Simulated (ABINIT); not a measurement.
# Diamond (Fd-3m, 2 atoms a cell): a self-consistent loop beyond G0W0, cycle by cycle

Wanted: G0W0 and self-consistent gaps of Diamond (Fd-3m, 2 atoms a cell), with the cost of the cycles.

Method: PBE and many-body steps on it, plane waves, in ABINIT 10.8.3.

**The experiments to reproduce.**

- Gap 5.47 eV: experimental band gap used as input; bulk crystal (quoted in “Enhanced Electron Emission Performance and Air‐Surface Stability in ScO‐Terminated Diamond for Thermionic Energy Converters”, 2024, pmc:11600692).

- Gap 5.5 eV: band gap, experimental literature value; bulk crystal (quoted in “Fermi level pinning by defects can explain the large reported carbon 1s binding energy variations in diamond”, 2019, arxiv:1902.02958).

Most raw output is cut from this account.

## Step 1: Set-up

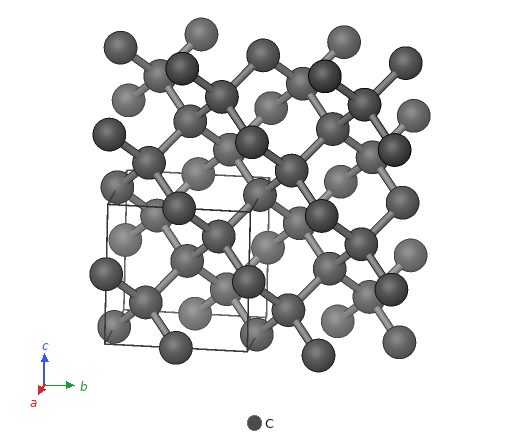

The cell as given, slightly off an axis (carbon dark grey). 1×2×2 cells are drawn. This picture shows the conventional cell, with its axes. Some periodic images of atoms are drawn too.

The cell and positions come from the Crystallography Open Database and are kept as given unless a step says otherwise.

## Step 2: Empty states on the mesh, 8×8×8 mesh, 96 bands

This step: ABINIT 10.8.3; DFT, PBE, plane waves, norm-conserving pseudopotentials.

The sums over transitions need many empty states on a uniform mesh; this step solves for them.

The input, run.abi:

```
acell 3*1.0 Angstrom
rprim 
  -0.000000000000 1.783370000000 1.783370000000
  1.783370000000 0.000000000000 1.783370000000
  1.783370000000 1.783370000000 0.000000000000
ntypat 1
znucl 6
natom 2
typat 1 1
xred 
  -0.000000000000 0.000000000000 -0.000000000000
  0.250000000000 0.250000000000 0.250000000000
pp_dirpath "pseudos"
pseudos "C.upf"
ecut 37
ngkpt 8 8 8
nshiftk 1
shiftk 0 0 0
kptopt 1
chksymbreak 0
irdden 1
istwfk *1
nband 96
prtvol 0
optdriver 6
gwr_task "HDIAGO"
paral_kgb 0
occopt 1
indata_prefix "in"
outdata_prefix "out"
tmpdata_prefix "tmp"
```

The run is started by

```sh
$ OMP_NUM_THREADS=1 mpirun -n 8 abinit run.abi > log
```

It took 4.5 s on 8 MPI ranks of AMD EPYC 7R43, shared host; peak memory 0.6 GiB; 33 s of CPU time.

Numbers from this step:

| Property | Result |
| --- | --- |
| gap | 4.190 eV |
| k of the valence top | 0, 0, 0 |
| k of the conduction bottom | 0.375, 0.375, 0 |
| least direct gap | 5.626 eV |
| k points computed | 29 |
| lowest point of the top converged band, above the valence top | 193.1850 eV |

On this mesh the gap is 4.190 eV.

The density comes from a self-consistent run that is not shown.

## Step 3: Screening, 8×8×8 mesh, 88 bands, screening to 261.2 eV

The RPA dielectric matrix is built and inverted for each q.

This step: RPA screening on PBE, plane waves, norm-conserving pseudopotentials.

run.abi: that of step 2 with these lines changed.

```diff
@@ -20,10 +20,11 @@
 chksymbreak 0
-irdden 1
 istwfk *1
-nband 96
-prtvol 0
-optdriver 6
-gwr_task "HDIAGO"
-paral_kgb 0
 occopt 1
+irdwfk 1
+optdriver 3
+nband 88
+ecuteps 9.6
+inclvkb 2
+awtr 1
+symchi 1
 indata_prefix "in"
```

It took 30 s on 8 MPI ranks; peak memory 1.3 GiB; 3.9 min of CPU time.

This step gave:

| Item | Value |
| --- | --- |
| ε∞ with local fields, on this mesh, along the program's q direction | 5.515 |
| the same without local fields | 5.949 |
| plasma frequency | 31.18 eV |
| plane waves in the screening matrix | 113 |

Local fields lower ε∞ by 7 %.

## Step 4: G0W0

The self-energy is evaluated for the states that the input lists, and the levels follow from it, in one-shot runs by the linearised quasiparticle equation.

This step: G0W0 on PBE, plane waves, norm-conserving pseudopotentials.

run.abi: that of step 3 with these lines changed.

```diff
@@ -23,8 +23,17 @@
 irdwfk 1
-optdriver 3
+optdriver 4
 nband 88
+gwcalctyp 0
+ecutsigx 37
+symsigma 1
+nkptgw 2
+kptgw 
+  0.0000000000 0.0000000000 0.0000000000
+  0.3750000000 0.3750000000 0.0000000000
+bdgw 
+  2 7
+  3 6
 ecuteps 9.6
-inclvkb 2
-awtr 1
-symchi 1
+irdscr 1
+ppmodel 1
 indata_prefix "in"
```

Run time: 7 s. Hardware: 8 MPI ranks; peak memory 1.2 GiB; 54 s of CPU time.

This step gave:

```
G0W0 gap on the points computed              : 5.487 eV
starting gap on the mesh                     : 4.190 eV
k of the valence top                         : 0, 0, 0
k of the conduction bottom                   : 0.375, 0.375, 0
Z at the valence top                         : 0.831
Z at the conduction bottom                   : 0.842
least direct G0W0 gap on the computed points : 7.407 eV
```

The gap on the mesh goes from 4.19 eV to 5.49 eV, a correction of +1.30 eV.

## Step 5: evGW0, cycle 1

This step: evGW0 on PBE, plane waves, norm-conserving pseudopotentials.

run.abi: that of step 4 with these lines changed.

```diff
@@ -25,12 +25,66 @@
 nband 88
-gwcalctyp 0
+gwcalctyp 10
 ecutsigx 37
 symsigma 1
-nkptgw 2
+nkptgw 29
 kptgw 
   0.0000000000 0.0000000000 0.0000000000
+  0.1250000000 0.0000000000 0.0000000000
+  0.2500000000 0.0000000000 0.0000000000
+  0.3750000000 0.0000000000 0.0000000000
+  0.5000000000 0.0000000000 0.0000000000
+  0.1250000000 0.1250000000 0.0000000000
+  0.2500000000 0.1250000000 0.0000000000
+  0.3750000000 0.1250000000 0.0000000000
+  0.5000000000 0.1250000000 0.0000000000
+  -0.3750000000 0.1250000000 0.0000000000
+  -0.2500000000 0.1250000000 0.0000000000
+  -0.1250000000 0.1250000000 0.0000000000
+  0.2500000000 0.2500000000 0.0000000000
+  0.3750000000 0.2500000000 0.0000000000
+  0.5000000000 0.2500000000 0.0000000000
+  -0.3750000000 0.2500000000 0.0000000000
+  -0.2500000000 0.2500000000 0.0000000000
   0.3750000000 0.3750000000 0.0000000000
+  0.5000000000 0.3750000000 0.0000000000
+  -0.3750000000 0.3750000000 0.0000000000
+  0.5000000000 0.5000000000 0.0000000000
+  0.3750000000 0.2500000000 0.1250000000
+  0.5000000000 0.2500000000 0.1250000000
+  -0.3750000000 0.2500000000 0.1250000000
+  0.5000000000 0.3750000000 0.1250000000
+  -0.3750000000 0.3750000000 0.1250000000
+  -0.2500000000 0.3750000000 0.1250000000
+  -0.3750000000 0.5000000000 0.1250000000
+  -0.2500000000 0.5000000000 0.2500000000
 bdgw 
-  2 7
-  3 6
+  1 8
+  1 8
+  1 8
+  1 8
+  1 8
+  1 8
+  1 8
+  1 8
+  1 8
+  1 8
+  1 8
+  1 8
+  1 8
+  1 8
+  1 8
+  1 8
+  1 8
+  1 8
+  1 8
+  1 8
+  1 8
+  1 8
+  1 8
+  1 8
+  1 8
+  1 8
+  1 8
+  1 8
+  1 8
 ecuteps 9.6
```

The job ended after 8.7 min (8 MPI ranks; peak memory 2.3 GiB; 70 min of CPU time).

This step gave:

| Quantity | Value |
| --- | --- |
| quasiparticle gap on the mesh | 5.743 eV |
| gap of the density functional on the mesh | 4.190 eV |
| k of the valence top | 0, 0, 0 |
| k of the conduction bottom | 0.375, 0.375, 0 |
| Z at the valence top | 0.831 |
| Z at the conduction bottom | 0.842 |
| least direct quasiparticle gap on the computed points | 7.769 eV |

Against G0W0 in ABINIT (8×8×8 mesh, 88 bands, screening to 261.2 eV, Godby-Needs plasmon pole), the gap moves by +0.256 eV. This first cycle still uses the starting levels; it takes the full correction, at all points of the mesh, and its linearised value is 5.487 eV.

## Step 6: evGW0, cycle 2

The corrected levels of the last cycle go back in.

run.abi: that of step 5 with these lines changed.

```diff
@@ -92,2 +92,3 @@
 ppmodel 1
+irdqps 1
 indata_prefix "in"
```

Run time: 10 min. Hardware: 8 MPI ranks; peak memory 2.3 GiB.

This step gave:

| Item | Value |
| --- | --- |
| quasiparticle gap on the mesh | 5.634 eV |
| gap of the density functional on the mesh | 4.190 eV |
| k of the valence top | 0, 0, 0 |
| k of the conduction bottom | 0.375, 0.375, 0 |
| least direct quasiparticle gap on the computed points | 7.578 eV |

Against the cycle before, the gap moves by −0.109 eV.

## Step 7: evGW0, cycle 3

run.abi is that of step 6.

It took 9.6 min on 8 MPI ranks; peak memory 2.3 GiB; 77 min of CPU time.

Numbers from this step:

```yaml
quasiparticle_gap_on_the_mesh: 5.642 eV
gap_of_the_density_functional_on_the_mesh: 4.190 eV
k_of_the_valence_top: 0, 0, 0
k_of_the_conduction_bottom: 0.375, 0.375, 0
least_direct_quasiparticle_gap_on_the_computed_points: 7.596 eV
```

Against the cycle before, the gap moves by +0.008 eV.

## Step 8: Screening, 8×8×8 mesh, 88 bands, screening to 261.2 eV

This step: RPA screening on PBE, plane waves, norm-conserving pseudopotentials.

The input, run.abi:

```
acell 3*1.0 Angstrom
rprim 
  -0.000000000000 1.783370000000 1.783370000000
  1.783370000000 0.000000000000 1.783370000000
  1.783370000000 1.783370000000 0.000000000000
ntypat 1
znucl 6
natom 2
typat 1 1
xred 
  -0.000000000000 0.000000000000 -0.000000000000
  0.250000000000 0.250000000000 0.250000000000
pp_dirpath "pseudos"
pseudos "C.upf"
ecut 37
ngkpt 8 8 8
nshiftk 1
shiftk 0 0 0
kptopt 1
chksymbreak 0
istwfk *1
occopt 1
irdwfk 1
optdriver 3
nband 88
ecuteps 9.6
inclvkb 2
awtr 1
symchi 1
gwcalctyp 10
mbpt_sciss 2.086 eV
nqptdm 1
qptdm 
  0 0 0
indata_prefix "in"
outdata_prefix "out"
tmpdata_prefix "tmp"
```

Wall time 5 s (8 MPI ranks); peak memory 0.46 GiB; 36 s of CPU time.

Numbers from this step:

* ε∞ with local fields, on this mesh, along the program's q direction: 4.839
* the same without local fields: 5.165
* plasma frequency: 31.18 eV
* plane waves in the screening matrix: 113

This screening uses the functional's bands under a rigid shift, the mean opening of the cycle before.

## Step 9: Screening, 8×8×8 mesh, 88 bands, screening to 261.2 eV

This step: RPA screening on PBE from quasiparticle energies, plane waves, norm-conserving pseudopotentials.

run.abi: that of step 8 with these lines changed.

```diff
@@ -29,7 +29,34 @@
 symchi 1
+irdqps 1
 gwcalctyp 10
-mbpt_sciss 2.086 eV
-nqptdm 1
+nqptdm 28
 qptdm 
-  0 0 0
+  0.1250000000 0.0000000000 0.0000000000
+  0.2500000000 0.0000000000 0.0000000000
+  0.3750000000 0.0000000000 0.0000000000
+  0.5000000000 0.0000000000 0.0000000000
+  0.1250000000 0.1250000000 0.0000000000
+  0.2500000000 0.1250000000 0.0000000000
+  0.3750000000 0.1250000000 0.0000000000
+  0.5000000000 0.1250000000 0.0000000000
+  -0.3750000000 0.1250000000 0.0000000000
+  -0.2500000000 0.1250000000 0.0000000000
+  -0.1250000000 0.1250000000 0.0000000000
+  0.2500000000 0.2500000000 0.0000000000
+  0.3750000000 0.2500000000 0.0000000000
+  0.5000000000 0.2500000000 0.0000000000
+  -0.3750000000 0.2500000000 0.0000000000
+  -0.2500000000 0.2500000000 0.0000000000
+  0.3750000000 0.3750000000 0.0000000000
+  0.5000000000 0.3750000000 0.0000000000
+  -0.3750000000 0.3750000000 0.0000000000
+  0.5000000000 0.5000000000 0.0000000000
+  0.3750000000 0.2500000000 0.1250000000
+  0.5000000000 0.2500000000 0.1250000000
+  -0.3750000000 0.2500000000 0.1250000000
+  0.5000000000 0.3750000000 0.1250000000
+  -0.3750000000 0.3750000000 0.1250000000
+  -0.2500000000 0.3750000000 0.1250000000
+  -0.3750000000 0.5000000000 0.1250000000
+  -0.2500000000 0.5000000000 0.2500000000
 indata_prefix "in"
```

The input, mrgscr.stdin:

```
2
merged
q0_SCR
out_SCR
1
```

The run is started by

```sh
$ OMP_NUM_THREADS=1 mpirun -n 8 abinit run.abi > log; mrgscr < mrgscr.stdin
```

Wall time 53 s (8 MPI ranks); peak memory 1.3 GiB.

Numbers from this step:

```yaml
plasma_frequency: 31.18 eV
plane_waves_in_the_screening_matrix: 113
```

This screening reads the quasiparticle levels of the cycle before.

## Step 10: evGW, cycle 1

This step: evGW on PBE, plane waves, norm-conserving pseudopotentials.

run.abi: that of step 9 with these lines changed.

```diff
@@ -23,12 +23,10 @@
 irdwfk 1
-optdriver 3
+optdriver 4
 nband 88
-ecuteps 9.6
-inclvkb 2
-awtr 1
-symchi 1
-irdqps 1
 gwcalctyp 10
-nqptdm 28
-qptdm 
+ecutsigx 37
+symsigma 1
+nkptgw 29
+kptgw 
+  0.0000000000 0.0000000000 0.0000000000
   0.1250000000 0.0000000000 0.0000000000
@@ -61,2 +59,36 @@
   -0.2500000000 0.5000000000 0.2500000000
+bdgw 
+  1 8
+  1 8
+  1 8
+  1 8
+  1 8
+  1 8
+  1 8
+  1 8
+  1 8
+  1 8
+  1 8
+  1 8
+  1 8
+  1 8
+  1 8
+  1 8
+  1 8
+  1 8
+  1 8
+  1 8
+  1 8
+  1 8
+  1 8
+  1 8
+  1 8
+  1 8
+  1 8
+  1 8
+  1 8
+ecuteps 9.6
+irdscr 1
+ppmodel 1
+irdqps 1
 indata_prefix "in"
```

The run is started by

```sh
$ OMP_NUM_THREADS=1 mpirun -n 8 abinit run.abi > log
```

Wall time 10 min (8 MPI ranks); peak memory 2.3 GiB.

Numbers from this step:

```
quasiparticle gap on the mesh                         : 5.871 eV
gap of the density functional on the mesh             : 4.190 eV
k of the valence top                                  : 0, 0, 0
k of the conduction bottom                            : 0.375, 0.375, 0
least direct quasiparticle gap on the computed points : 7.835 eV
```

Against G0W0 in ABINIT (8×8×8 mesh, 88 bands, screening to 261.2 eV, Godby-Needs plasmon pole), the gap moves by +0.384 eV.

## Step 11: Screening, 8×8×8 mesh, 88 bands, screening to 261.2 eV

This step: RPA screening on PBE, plane waves, norm-conserving pseudopotentials.

The input, run.abi:

```
acell 3*1.0 Angstrom
rprim 
  -0.000000000000 1.783370000000 1.783370000000
  1.783370000000 0.000000000000 1.783370000000
  1.783370000000 1.783370000000 0.000000000000
ntypat 1
znucl 6
natom 2
typat 1 1
xred 
  -0.000000000000 0.000000000000 -0.000000000000
  0.250000000000 0.250000000000 0.250000000000
pp_dirpath "pseudos"
pseudos "C.upf"
ecut 37
ngkpt 8 8 8
nshiftk 1
shiftk 0 0 0
kptopt 1
chksymbreak 0
istwfk *1
occopt 1
irdwfk 1
optdriver 3
nband 88
ecuteps 9.6
inclvkb 2
awtr 1
symchi 1
gwcalctyp 10
mbpt_sciss 2.401 eV
nqptdm 1
qptdm 
  0 0 0
indata_prefix "in"
outdata_prefix "out"
tmpdata_prefix "tmp"
```

It took 5.2 s on 8 MPI ranks; peak memory 0.41 GiB.

This step gave:

* ε∞ with local fields, on this mesh, along the program's q direction: 4.755
* the same without local fields: 5.069
* plasma frequency: 31.18 eV
* plane waves in the screening matrix: 113

This screening uses the functional's bands under a rigid shift, the mean opening of the cycle before.

## Step 12: Screening, 8×8×8 mesh, 88 bands, screening to 261.2 eV

This step: RPA screening on PBE from quasiparticle energies, plane waves, norm-conserving pseudopotentials.

run.abi: that of step 11 with these lines changed.

```diff
@@ -29,7 +29,34 @@
 symchi 1
+irdqps 1
 gwcalctyp 10
-mbpt_sciss 2.401 eV
-nqptdm 1
+nqptdm 28
 qptdm 
-  0 0 0
+  0.1250000000 0.0000000000 0.0000000000
+  0.2500000000 0.0000000000 0.0000000000
+  0.3750000000 0.0000000000 0.0000000000
+  0.5000000000 0.0000000000 0.0000000000
+  0.1250000000 0.1250000000 0.0000000000
+  0.2500000000 0.1250000000 0.0000000000
+  0.3750000000 0.1250000000 0.0000000000
+  0.5000000000 0.1250000000 0.0000000000
+  -0.3750000000 0.1250000000 0.0000000000
+  -0.2500000000 0.1250000000 0.0000000000
+  -0.1250000000 0.1250000000 0.0000000000
+  0.2500000000 0.2500000000 0.0000000000
+  0.3750000000 0.2500000000 0.0000000000
+  0.5000000000 0.2500000000 0.0000000000
+  -0.3750000000 0.2500000000 0.0000000000
+  -0.2500000000 0.2500000000 0.0000000000
+  0.3750000000 0.3750000000 0.0000000000
+  0.5000000000 0.3750000000 0.0000000000
+  -0.3750000000 0.3750000000 0.0000000000
+  0.5000000000 0.5000000000 0.0000000000
+  0.3750000000 0.2500000000 0.1250000000
+  0.5000000000 0.2500000000 0.1250000000
+  -0.3750000000 0.2500000000 0.1250000000
+  0.5000000000 0.3750000000 0.1250000000
+  -0.3750000000 0.3750000000 0.1250000000
+  -0.2500000000 0.3750000000 0.1250000000
+  -0.3750000000 0.5000000000 0.1250000000
+  -0.2500000000 0.5000000000 0.2500000000
 indata_prefix "in"
```

mrgscr.stdin is that of step 9.

The run is started by

```sh
$ OMP_NUM_THREADS=1 mpirun -n 8 abinit run.abi > log; mrgscr < mrgscr.stdin
```

Run time: 55 s. Hardware: 8 MPI ranks; peak memory 1.3 GiB; 7.3 min of CPU time.

Numbers from this step:

- plasma frequency: 31.18 eV
- plane waves in the screening matrix: 113

This screening reads the quasiparticle levels of the cycle before.

## Step 13: evGW, cycle 2

This step: evGW on PBE, plane waves, norm-conserving pseudopotentials.

run.abi: that of step 12 with these lines changed.

```diff
@@ -23,12 +23,10 @@
 irdwfk 1
-optdriver 3
+optdriver 4
 nband 88
-ecuteps 9.6
-inclvkb 2
-awtr 1
-symchi 1
-irdqps 1
 gwcalctyp 10
-nqptdm 28
-qptdm 
+ecutsigx 37
+symsigma 1
+nkptgw 29
+kptgw 
+  0.0000000000 0.0000000000 0.0000000000
   0.1250000000 0.0000000000 0.0000000000
@@ -61,2 +59,36 @@
   -0.2500000000 0.5000000000 0.2500000000
+bdgw 
+  1 8
+  1 8
+  1 8
+  1 8
+  1 8
+  1 8
+  1 8
+  1 8
+  1 8
+  1 8
+  1 8
+  1 8
+  1 8
+  1 8
+  1 8
+  1 8
+  1 8
+  1 8
+  1 8
+  1 8
+  1 8
+  1 8
+  1 8
+  1 8
+  1 8
+  1 8
+  1 8
+  1 8
+  1 8
+ecuteps 9.6
+irdscr 1
+ppmodel 1
+irdqps 1
 indata_prefix "in"
```

The run is started by

```sh
$ OMP_NUM_THREADS=1 mpirun -n 8 abinit run.abi > log
```

Run time: 11 min. Hardware: 8 MPI ranks; peak memory 2.3 GiB; 86 min of CPU time.

This step gave:

- quasiparticle gap on the mesh: 5.892 eV
- gap of the density functional on the mesh: 4.190 eV
- k of the valence top: 0, 0, 0
- k of the conduction bottom: 0.375, 0.375, 0
- least direct quasiparticle gap on the computed points: 7.857 eV

Against the cycle before, the gap moves by +0.021 eV.

## Step 14: The runs together

Times are wall times on 8 MPI ranks of AMD EPYC 7R43, shared host, good to a factor of about two. A run's time includes the screening step that it read.

```csv
run,mesh,bands,screening cutoff (eV),DFT gap (eV),gap on the mesh (eV),direct (eV),ε∞ used,time
G0W0,8×8×8,88,261.2,4.190,5.487,7.407,5.52,37 s
"evGW0, cycle 1",8×8×8,88,261.2,4.190,5.743,7.769,5.52,9.2 min
"evGW0, cycle 2",8×8×8,88,261.2,4.190,5.634,7.578,5.52,11 min
"evGW0, cycle 3",8×8×8,88,261.2,4.190,5.642,7.596,5.52,10 min
"evGW, cycle 1",8×8×8,88,261.2,4.190,5.871,7.835,4.84,11 min
"evGW, cycle 2",8×8×8,88,261.2,4.190,5.892,7.857,4.76,12 min
```

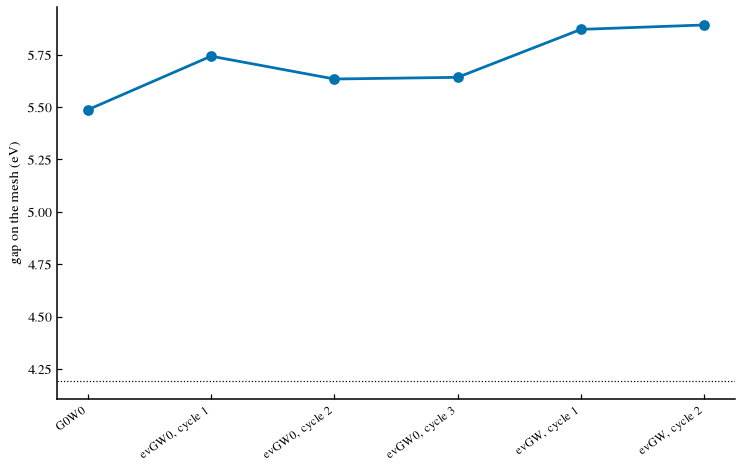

The gap through the cycles; the dotted line is the starting gap.

## Step 15: Summary of results

- G0W0: 5.487 eV
- evGW0, cycle 1: 5.743 eV
- evGW0, cycle 2: 5.634 eV
- evGW0, cycle 3: 5.642 eV
- evGW, cycle 1: 5.871 eV
- evGW, cycle 2: 5.892 eV
- known limits: not at the basis limit

In words: Only the bands that the input lists are updated; the others, empty or deep, keep the functional's energies or take a rigid shift. The evGW loop starts from the last levels of evGW0, so its cycles and time come on top of those. evGW0 ends at 5.64 eV, +0.15 eV from G0W0, after 3 cycles that took 29 min beside the first screening; the last moved the gap by 0.008 eV. evGW ends at 5.89 eV, +0.41 eV from G0W0, after 2 cycles that took 23 min beside the first screening; the last moved the gap by 0.021 eV. The first cycle of evGW0 takes the full correction, without the factor Z, so it overshoots the one-shot value. Against experiment, by evGW, cycle 2: the gap of 5.89 eV lies +0.42 eV from the measured 5.47 eV (kind not stated, quoted 2024); the gap of 5.89 eV lies +0.39 eV from the measured 5.5 eV (kind not stated, quoted 2019). These are gaps on the mesh, at modest bands and cutoff. The calculation has static nuclei and no excitons; a measured gap holds zero-point and thermal motion, which mostly lowers it. Bands and cutoff are finite, so the gap is not at the basis limit. The miss can reach some tenths of an eV and take either sign; the mesh is an error of its own. In the updated screening the q = 0 part is built from Kohn-Sham bands under a rigid shift, the other q from the quasiparticle levels.

[Paths, hosts, dates, memory and timing lines, banners, echoed tables and standing remarks are left out of the program output.]

[Logs are printed without paths, hosts, clocks, repeated set-up lines and the standing remarks that a program may print on its own settings, such as how far it seeks lower states.]

[Runs of the session that timed out or met a known fault of the program may be left out.]

[Hosts, paths, dates, database ids (printed as entryN), source tags and the programs' standing remarks are cut or masked in the printed files.]

[G0W0 gaps are taken among the corrected bands and points alone; a level outside them can change the order at an edge.]

[Where the unnamed code stands beside ABINIT at settings called matched, ABINIT's density can come from a denser mesh and the files from another edition; pairs whose starting gaps differed by over 0.03 eV were left out, so agreement reads better than it is.]
